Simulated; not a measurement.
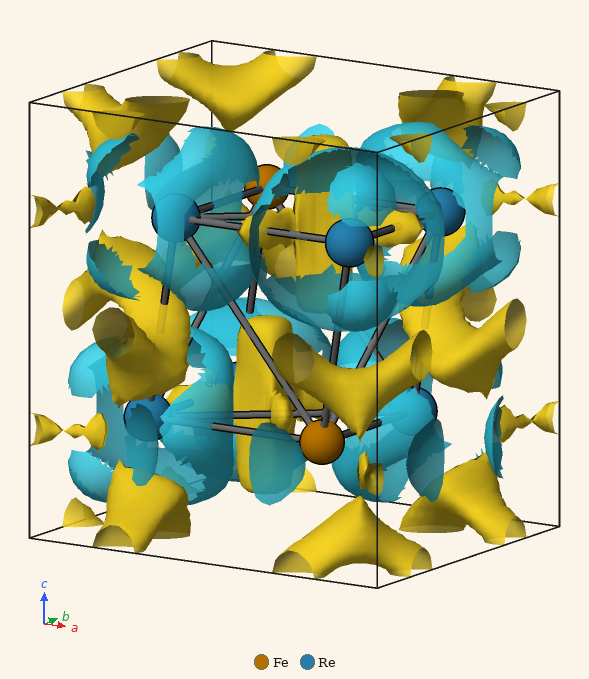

Figure. FeRe₃. Density of the crystal less the sum of free-atom densities: yellow surfaces at +0.05 and cyan ones at −0.05 e/Å³, in the conventional cell seen slightly off an axis (the regions close to the nuclei are left out). Cores are masked to 0.9 Å (Fe) and 0.9 Å (Re).

Space group P6_3/mmc; the calculation finds a residual pressure of about −10 GPa at this fixed cell; spin-polarised. Net moment 2.2 μB in the 8-atom cell of the calculation; other magnetic orders weren't tried. The cell comes from a database of computed structures, not from a measurement.

All numbers below come from DFT PBEsol, scalar-relativistic, plane waves, PAW.

Core electrons are frozen (PAW), so the fields are smoothed inside the atomic spheres.

Question: Where does charge go when the atoms form this crystal?

Answer: Fe–Re (2.70 Å): Δρ is +0.02 e/Å³ at the midpoint.
Re–Re (2.70 Å): Δρ is +0.06 e/Å³ at the midpoint.
Over the whole cell, outside the masked cores, the largest gain, 0.07 e/Å³, lies 1.4 Å from a rhenium nucleus, and the largest loss lies at the edge of the masked core of Re.
In all about 0.24 e an atom is rearranged against the free atoms.
Bader charges: Fe +0.10 and Re −0.04 e. Among metals such charges hang on how the charge between the atoms is shared out.

Question: Does the calculation give a gap?

Answer: It is a metal at this level of theory.

Cost of the run: 3.1 min on 2 threads of Arm Neoverse N1 (shared host), peak memory 0.95 GiB.
